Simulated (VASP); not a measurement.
# CaF₂: zone-centre modes as displacements

Fluorite (CaF₂, space group Fm3̄m, No. 225), a = 5.427 Å. The arrows show how the atoms move in two of the vibrations at the zone centre; half a period later all arrows turn round. Modes computed with PBEsol in VASP (10 × 10 × 10 k-points), at the computed lattice constants.

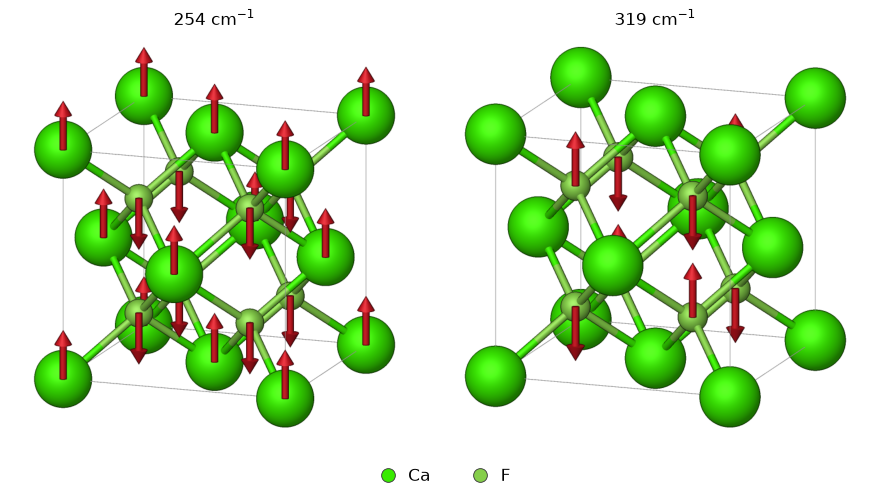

- The mode at 254 cm⁻¹ is threefold, so the motion can also point elsewhere; in it F has 51 % of the kinetic energy. It absorbs infrared light.
- The mode at 319 cm⁻¹ is threefold, so the motion can also point elsewhere; in it the Ca atom stays at rest and the F atoms move. It absorbs no infrared light.
- The electric field that a polar vibration sets up near the zone centre splits off a longitudinal mode at a higher frequency, which isn't drawn here.

Cost of the run (VASP, DFPT phonons and dielectric response, PBEsol, CaF2, 3 atoms, k-mesh 10×10×10, cutoff 520 eV): 3.1 min of wall time on 8 MPI ranks of AMD EPYC 7R43 (Zen 3), shared host.
